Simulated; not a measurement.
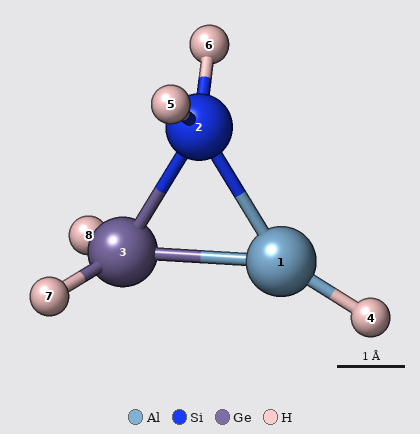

Fig. 1: The structure as given in the input (ball-and-stick view, seen at a tilt; atoms are numbered from 1 in the order of the input). Sticks mark near contacts. Bond lengths as drawn: Al–Ge 2.45 Å, Al–H 1.59 Å, Al–Si 2.42 Å, Ge–H 1.54 Å, Ge–Si 2.44 Å and H–Si 1.49 Å.

**AlGeSiH5: molecular dynamics (part 1 of 2)**

The run: molecular dynamics of AlGeSiH5. Method and program: RKS revPBE-d4/6-31G*.

The geometry comes from this level: PBE0-D4/def2-TZVP. Figures and captions count atoms from 1; the log counts them from 0 in places.

Input file:
```yaml
crystal:
  periodic: [false, false, false]
  atoms:
    - {symbol: Al, position_ang: [-1.300185, -0.113455, -1.014969]}
    - {symbol: Si, position_ang: [0.264413, 1.238410, 0.237134]}
    - {symbol: Ge, position_ang: [0.464577, -1.194834, 0.295655]}
    - {symbol: H, position_ang: [-2.550964, -0.249201, -1.979330]}
    - {symbol: H, position_ang: [1.370560, 1.981638, -0.429280]}
    - {symbol: H, position_ang: [-0.114398, 1.911148, 1.511453]}
    - {symbol: H, position_ang: [1.741992, -1.773283, -0.338671]}
    - {symbol: H, position_ang: [0.216104, -1.857524, 1.662211]}
basis:
  gaussian: {orbitals: "6-31G*"}
hamiltonian: {xc: {name: revPBE}, dispersion: d4}
md: {timestep: 0.5 fs, n_steps: 30, ensemble: nvt_langevin, temperature: 500, initial_velocities: maxwell_boltzmann, friction: 0.01, seed: 452}
```

Machine: 2 threads of Arm Neoverse V1, 23 GiB of memory available, shared host.

Launch command:
```bash
dft run in.yaml --threads 2 --pin off --events-out ev --progress --plain --max-ram 4352MiB
```

The program's output:
```
Functional definition: revPBE
  name "revPBE"
  cite "Zhang & Yang, Phys. Rev. Lett. 80, 890 (1998) doi:10.1103/PhysRevLett.80.890"
  cite "Perdew, Burke & Ernzerhof, Phys. Rev. Lett. 77, 3865 (1996) doi:10.1103/PhysRevLett.77.3865"
  parameter kappa = 1.245
  parameter beta = 0.06672455060314922
  exchange = pbe_x(kappa = kappa, mu = beta*pi^2/3)
  correlation = pbe_c(beta = beta)
993 factors; their error is unknown
mean field evaluation 1: about -71055.3810 eV, gradient 2.2e1 eV
mean field evaluation 2: about -71055.1839 eV, gradient 2.3e1 eV
mean field evaluation 4: about -71057.0345 eV, gradient 1.3e0 eV
mean field evaluation 8: about -71056.9871 eV, gradient 1.2e-1 eV
mean field -71056.98711427 eV, -2611.2961122936 hartree, gradient 6.0e-5 eV, S^2 0.000000; 0 other end points of the search recorded, 0 dependent functions left out
the calculation of the forces begins
reference -71056.98717511 eV, -2611.2961145293 hartree; 32, 32 occupied and 51, 51 virtual orbitals, 993 factors
md step     0: t =     0.00 fs  T =   437.5 K  F+E_penalty+E_count = -71057.40471921 eV  E_kin = 0.452410 eV  (24 SCF iters)
these checks for a lower state are left out or cut short: starts, cluster_reference, orbital_swaps, neighbouring_geometries, increment
993 factors; their error is unknown
mean field evaluation 16: about -71057.0265 eV, gradient 6.2e-1 eV
mean field -71056.97602740 eV, -2611.2957048586 hartree, gradient 1.8e-5 eV, S^2 0.000000; 0 other end points of the search recorded, 0 dependent functions left out
the calculation of the forces begins
reference -71056.97608832 eV, -2611.2957070974 hartree; 32, 32 occupied and 51, 51 virtual orbitals, 993 factors
md step     1: t =     0.50 fs  T =   425.7 K  F+E_penalty+E_count = -71057.39403311 eV  E_kin = 0.440186 eV  (27 SCF iters, 3 dispersion substeps)
[... from here on the SCF iterations and repeated set-up lines of each step are left out, up to the last step ...]
md step     2: t =     1.00 fs  T =   422.6 K  F+E_penalty+E_count = -71057.37531474 eV  E_kin = 0.436993 eV  (26 SCF iters, 3 dispersion substeps)
md step     3: t =     1.50 fs  T =   392.9 K  F+E_penalty+E_count = -71057.35031427 eV  E_kin = 0.406327 eV  (27 SCF iters, 3 dispersion substeps)
md step     4: t =     2.00 fs  T =   393.1 K  F+E_penalty+E_count = -71057.32108051 eV  E_kin = 0.406504 eV  (26 SCF iters, 3 dispersion substeps)
md step     5: t =     2.50 fs  T =   356.3 K  F+E_penalty+E_count = -71057.29041598 eV  E_kin = 0.368486 eV  (27 SCF iters, 3 dispersion substeps)
md step     6: t =     3.00 fs  T =   355.8 K  F+E_penalty+E_count = -71057.26267727 eV  E_kin = 0.367974 eV  (27 SCF iters, 3 dispersion substeps)
md step     7: t =     3.50 fs  T =   349.8 K  F+E_penalty+E_count = -71057.24240444 eV  E_kin = 0.361712 eV  (27 SCF iters, 3 dispersion substeps)
md step     8: t =     4.00 fs  T =   347.0 K  F+E_penalty+E_count = -71057.23237273 eV  E_kin = 0.358812 eV  (27 SCF iters, 3 dispersion substeps)
md step     9: t =     4.50 fs  T =   368.8 K  F+E_penalty+E_count = -71057.23170571 eV  E_kin = 0.381404 eV  (26 SCF iters, 3 dispersion substeps)
md step    10: t =     5.00 fs  T =   364.0 K  F+E_penalty+E_count = -71057.23873234 eV  E_kin = 0.376367 eV  (27 SCF iters, 3 dispersion substeps)
md step    11: t =     5.50 fs  T =   346.1 K  F+E_penalty+E_count = -71057.24939396 eV  E_kin = 0.357918 eV  (26 SCF iters, 3 dispersion substeps)
md step    12: t =     6.00 fs  T =   341.7 K  F+E_penalty+E_count = -71057.26063017 eV  E_kin = 0.353332 eV  (27 SCF iters, 3 dispersion substeps)
md step    13: t =     6.50 fs  T =   365.2 K  F+E_penalty+E_count = -71057.26932903 eV  E_kin = 0.377665 eV  (27 SCF iters, 3 dispersion substeps)
md step    14: t =     7.00 fs  T =   373.5 K  F+E_penalty+E_count = -71057.27323855 eV  E_kin = 0.386268 eV  (27 SCF iters, 3 dispersion substeps)
md step    15: t =     7.50 fs  T =   380.9 K  F+E_penalty+E_count = -71057.27150384 eV  E_kin = 0.393926 eV  (27 SCF iters, 3 dispersion substeps)
md step    16: t =     8.00 fs  T =   359.3 K  F+E_penalty+E_count = -71057.26330013 eV  E_kin = 0.371542 eV  (26 SCF iters, 3 dispersion substeps)
md step    17: t =     8.50 fs  T =   340.6 K  F+E_penalty+E_count = -71057.24896155 eV  E_kin = 0.352226 eV  (27 SCF iters, 3 dispersion substeps)
md step    18: t =     9.00 fs  T =   347.9 K  F+E_penalty+E_count = -71057.22891524 eV  E_kin = 0.359762 eV  (25 SCF iters, 3 dispersion substeps)
md step    19: t =     9.50 fs  T =   341.6 K  F+E_penalty+E_count = -71057.20388274 eV  E_kin = 0.353256 eV  (27 SCF iters, 3 dispersion substeps)
md step    20: t =    10.00 fs  T =   336.5 K  F+E_penalty+E_count = -71057.17594308 eV  E_kin = 0.347942 eV  (26 SCF iters, 3 dispersion substeps)
md step    21: t =    10.50 fs  T =   294.3 K  F+E_penalty+E_count = -71057.14675063 eV  E_kin = 0.304331 eV  (27 SCF iters, 3 dispersion substeps)
md step    22: t =    11.00 fs  T =   268.2 K  F+E_penalty+E_count = -71057.11950389 eV  E_kin = 0.277336 eV  (26 SCF iters, 3 dispersion substeps)
md step    23: t =    11.50 fs  T =   221.3 K  F+E_penalty+E_count = -71057.09801100 eV  E_kin = 0.228849 eV  (27 SCF iters, 3 dispersion substeps)
md step    24: t =    12.00 fs  T =   216.9 K  F+E_penalty+E_count = -71057.08561172 eV  E_kin = 0.224250 eV  (27 SCF iters, 3 dispersion substeps)
md step    25: t =    12.50 fs  T =   216.8 K  F+E_penalty+E_count = -71057.08234778 eV  E_kin = 0.224233 eV  (27 SCF iters, 3 dispersion substeps)
md step    26: t =    13.00 fs  T =   219.7 K  F+E_penalty+E_count = -71057.08765072 eV  E_kin = 0.227145 eV  (26 SCF iters, 3 dispersion substeps)
md step    27: t =    13.50 fs  T =   241.6 K  F+E_penalty+E_count = -71057.09960428 eV  E_kin = 0.249782 eV  (28 SCF iters, 3 dispersion substeps)
md step    28: t =    14.00 fs  T =   271.3 K  F+E_penalty+E_count = -71057.11507520 eV  E_kin = 0.280567 eV  (28 SCF iters, 3 dispersion substeps)
md step    29: t =    14.50 fs  T =   288.1 K  F+E_penalty+E_count = -71057.13121133 eV  E_kin = 0.297957 eV  (27 SCF iters, 3 dispersion substeps)
these checks for a lower state are left out or cut short: starts, cluster_reference, orbital_swaps, neighbouring_geometries, increment
993 factors; their error is unknown
mean field -71056.72356704 eV, -2611.2864271115 hartree, gradient 2.4e-5 eV, S^2 0.000000; 0 other end points of the search recorded, 0 dependent functions left out
the calculation of the forces begins
reference -71056.72362847 eV, -2611.2864293690 hartree; 32, 32 occupied and 51, 51 virtual orbitals, 993 factors
993 factors; their error is unknown
mean field evaluation 256: about -71056.7236 eV, gradient 7.9e-4 eV
mean field -71056.72356704 eV, -2611.2864271115 hartree, gradient 2.4e-5 eV, S^2 0.000000; 1 other end points of the search recorded, 0 dependent functions left out
the calculation of the forces begins
reference -71056.72362847 eV, -2611.2864293690 hartree; 32, 32 occupied and 51, 51 virtual orbitals, 993 factors
md step    30: t =    15.00 fs  T =   281.9 K  F+E_penalty+E_count = -71057.14366119 eV  E_kin = 0.291534 eV  (26 SCF iters, 3 dispersion substeps)
```

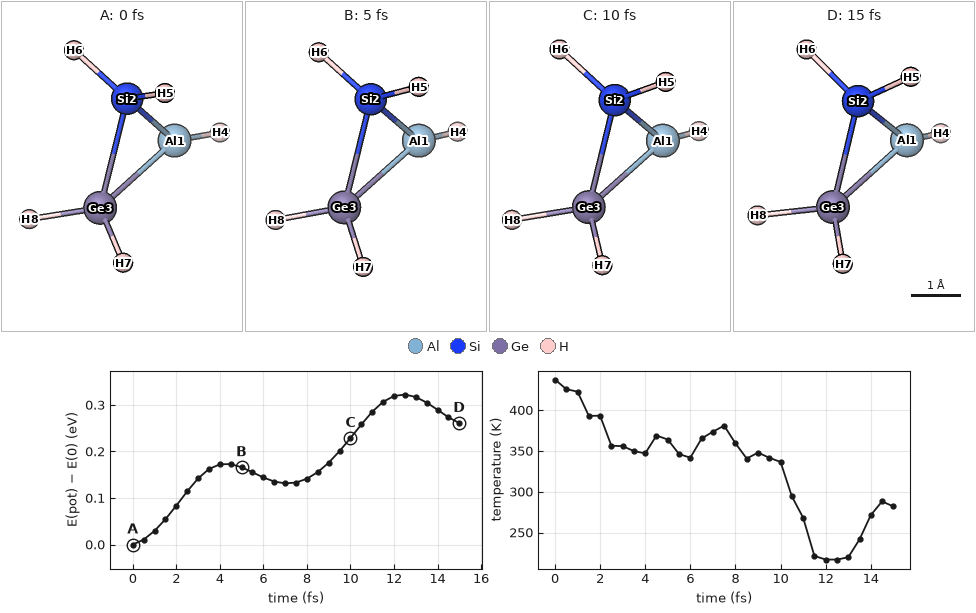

Fig. 2: Frames of the molecular dynamics (ball-and-stick, seen at a tilt) above the curves, on which the letters mark them. The trajectory kept here has 31 frames over 15 fs. The temperature starts at 438 K, ranges from 217 to 438 K and averages 289 K over the second half. The potential energy ends 0.261 eV above its first value. After an unweighted best fit of the last frame on the first, the root-mean-square displacement is 0.19 Å, and H5 has moved furthest (0.36 Å).

```
Total energy: -71057.14372262 eV, -2611.3018675442 hartree
Atom 0 at    -1.323200    -0.131590    -0.966720 Å, force    -0.931511    -0.125669     0.013155 eV/Å
Atom 1 at     0.262507     1.185318     0.265036 Å, force    -0.497200     1.291015     0.199919 eV/Å
Atom 2 at     0.494574    -1.173207     0.269720 Å, force     0.176864    -1.350451     0.728794 eV/Å
Atom 3 at    -2.750894    -0.434270    -1.664331 Å, force     0.182701    -0.021482    -0.094343 eV/Å
Atom 4 at     0.826759     2.228442    -0.660649 Å, force     0.515815    -0.098129     0.109946 eV/Å
Atom 5 at    -0.218564     1.861780     1.532617 Å, force     0.087595    -0.035315    -0.110731 eV/Å
Atom 6 at     1.823541    -1.795234    -0.152863 Å, force     0.554408    -0.132487    -0.294139 eV/Å
Atom 7 at     0.302693    -1.812918     1.743387 Å, force    -0.088672     0.472518    -0.552600 eV/Å
Dipole moment:    -0.067759     0.031632    -0.183630 e Å
```

Trajectory as extended XYZ (Å, eV, eV/Å), 31 frames, from step=0 to step=30:
```
8
Properties=species:S:1:pos:R:3:forces:R:3 step=0 time_fs=0.0 energy=-71057.40472 temperature=437.5
Al   -1.3002   -0.1135   -1.0150   -0.0555  -0.0241  -0.0405
Si    0.2644    1.2384    0.2371   -0.0010   0.0202  -0.0023
Ge    0.4646   -1.1948    0.2957   -0.0889  -0.0504  -0.0711
H    -2.5510   -0.2492   -1.9793   -0.2374  -0.0187  -0.1822
H     1.3706    1.9816   -0.4293    0.2073   0.1630  -0.1121
H    -0.1144    1.9111    1.5115   -0.0617   0.1494   0.2360
H     1.7420   -1.7733   -0.3387    0.2706  -0.1113  -0.1115
H     0.2161   -1.8575    1.6622   -0.0334  -0.1281   0.2837
8
Properties=species:S:1:pos:R:3:forces:R:3 step=1 time_fs=0.5 energy=-71057.39403 temperature=425.7
Al   -1.3003   -0.1137   -1.0146   -0.0492  -0.0193  -0.0041
Si    0.2636    1.2371    0.2391    0.1000  -0.0103  -0.2373
Ge    0.4650   -1.1940    0.2950    0.0895  -0.0141  -0.3820
H    -2.5579   -0.2566   -1.9650   -0.2576  -0.0242  -0.2074
H     1.3544    1.9959   -0.4478    0.1431   0.1090  -0.0453
H    -0.1186    1.8992    1.5051   -0.1020   0.2501   0.4029
H     1.7500   -1.7817   -0.3347    0.1688  -0.0515  -0.0750
H     0.2272   -1.8502    1.6474   -0.0927  -0.2396   0.5481
8
Properties=species:S:1:pos:R:3:forces:R:3 step=2 time_fs=1.0 energy=-71057.37531 temperature=422.6
Al   -1.3002   -0.1140   -1.0142   -0.0397  -0.0120   0.0342
Si    0.2627    1.2358    0.2412    0.2238  -0.0204  -0.4884
Ge    0.4653   -1.1932    0.2942    0.2691   0.0109  -0.6755
H    -2.5645   -0.2629   -1.9498   -0.2840  -0.0313  -0.2365
H     1.3391    2.0117   -0.4664    0.0586   0.0361   0.0389
H    -0.1234    1.8874    1.4993   -0.1443   0.3492   0.5695
H     1.7584   -1.7899   -0.3316    0.0617   0.0105  -0.0365
H     0.2378   -1.8444    1.6342   -0.1452  -0.3430   0.7943
8
Properties=species:S:1:pos:R:3:forces:R:3 step=3 time_fs=1.5 energy=-71057.35031 temperature=392.9
Al   -1.3003   -0.1146   -1.0138   -0.0303  -0.0036   0.0719
Si    0.2619    1.2345    0.2433    0.3406  -0.0142  -0.7224
Ge    0.4656   -1.1925    0.2933    0.4335   0.0333  -0.9488
H    -2.5717   -0.2688   -1.9341   -0.3100  -0.0386  -0.2641
H     1.3238    2.0279   -0.4847   -0.0236  -0.0411   0.1263
H    -0.1280    1.8769    1.4947   -0.1825   0.4356   0.7150
H     1.7662   -1.7981   -0.3286   -0.0350   0.0683  -0.0037
H     0.2479   -1.8400    1.6221   -0.1927  -0.4397   1.0257
8
Properties=species:S:1:pos:R:3:forces:R:3 step=4 time_fs=2.0 energy=-71057.32108 temperature=393.1
Al   -1.3006   -0.1151   -1.0132   -0.0336   0.0019   0.0996
Si    0.2610    1.2332    0.2452    0.4458  -0.0002  -0.9374
Ge    0.4659   -1.1918    0.2924    0.5847   0.0524  -1.2011
H    -2.5801   -0.2755   -1.9182   -0.3238  -0.0440  -0.2816
H     1.3079    2.0439   -0.5029   -0.0961  -0.1170   0.2107
H    -0.1316    1.8674    1.4910   -0.2187   0.5131   0.8457
H     1.7740   -1.8056   -0.3254   -0.1238   0.1222   0.0251
H     0.2572   -1.8367    1.6112   -0.2345  -0.5284   1.2390
8
Properties=species:S:1:pos:R:3:forces:R:3 step=5 time_fs=2.5 energy=-71057.29042 temperature=356.3
Al   -1.3008   -0.1158   -1.0124   -0.0602   0.0031   0.1091
Si    0.2600    1.2319    0.2468    0.5446   0.0260  -1.1341
Ge    0.4664   -1.1911    0.2915    0.7278   0.0575  -1.4209
H    -2.5901   -0.2818   -1.9031   -0.3163  -0.0465  -0.2832
H     1.2921    2.0594   -0.5207   -0.1643  -0.1938   0.2960
H    -0.1351    1.8585    1.4883   -0.2509   0.5815   0.9596
H     1.7822   -1.8126   -0.3228   -0.2124   0.1749   0.0544
H     0.2655   -1.8348    1.6019   -0.2683  -0.6027   1.4191
8
Properties=species:S:1:pos:R:3:forces:R:3 step=6 time_fs=3.0 energy=-71057.26268 temperature=355.8
Al   -1.3010   -0.1165   -1.0113   -0.1010   0.0017   0.1065
Si    0.2591    1.2304    0.2485    0.6297   0.0758  -1.2927
Ge    0.4671   -1.1904    0.2906    0.8644   0.0298  -1.5798
H    -2.6005   -0.2874   -1.8889   -0.2958  -0.0472  -0.2754
H     1.2768    2.0742   -0.5384   -0.2294  -0.2718   0.3827
H    -0.1388    1.8508    1.4872   -0.2718   0.6308   1.0364
H     1.7914   -1.8199   -0.3200   -0.3050   0.2290   0.0853
H     0.2725   -1.8353    1.5950   -0.2911  -0.6482   1.5371
8
Properties=species:S:1:pos:R:3:forces:R:3 step=7 time_fs=3.5 energy=-71057.24240 temperature=349.8
Al   -1.3012   -0.1172   -1.0101   -0.1456   0.0009   0.1004
Si    0.2585    1.2288    0.2500    0.6881   0.1543  -1.3884
Ge    0.4677   -1.1896    0.2895    0.9770  -0.0309  -1.6507
H    -2.6115   -0.2920   -1.8739   -0.2738  -0.0481  -0.2661
H     1.2617    2.0879   -0.5562   -0.2858  -0.3464   0.4673
H    -0.1430    1.8452    1.4883   -0.2743   0.6509   1.0537
H     1.8006   -1.8258   -0.3158   -0.3832   0.2756   0.1075
H     0.2791   -1.8385    1.5911   -0.3024  -0.6563   1.5763
8
Properties=species:S:1:pos:R:3:forces:R:3 step=8 time_fs=4.0 energy=-71057.23237 temperature=347.0
Al   -1.3014   -0.1179   -1.0088   -0.1911   0.0000   0.0940
Si    0.2579    1.2270    0.2514    0.7148   0.2603  -1.4096
Ge    0.4684   -1.1888    0.2881    1.0578  -0.1241  -1.6271
H    -2.6227   -0.2964   -1.8579   -0.2534  -0.0492  -0.2577
H     1.2465    2.1006   -0.5728   -0.3292  -0.4128   0.5441
H    -0.1483    1.8415    1.4920   -0.2567   0.6374   1.0044
H     1.8086   -1.8307   -0.3111   -0.4407   0.3123   0.1197
H     0.2855   -1.8438    1.5906   -0.3015  -0.6240   1.5321
8
Properties=species:S:1:pos:R:3:forces:R:3 step=9 time_fs=4.5 energy=-71057.23171 temperature=368.8
Al   -1.3016   -0.1185   -1.0074   -0.2443  -0.0021   0.0825
Si    0.2574    1.2251    0.2527    0.7100   0.3779  -1.3726
Ge    0.4691   -1.1880    0.2867    1.1226  -0.2576  -1.5166
H    -2.6345   -0.3019   -1.8415   -0.2265  -0.0491  -0.2452
H     1.2303    2.1127   -0.5872   -0.3534  -0.4658   0.6060
H    -0.1549    1.8390    1.4971   -0.2266   0.6015   0.9119
H     1.8170   -1.8344   -0.3058   -0.4939   0.3448   0.1310
H     0.2911   -1.8501    1.5944   -0.2880  -0.5498   1.4030
```

Timing: the run behind this (8 atoms in its input) needed 48 s (wall time) on 2 threads of Arm Neoverse V1. The machine was shared, so the time is rough. The program was a development build.
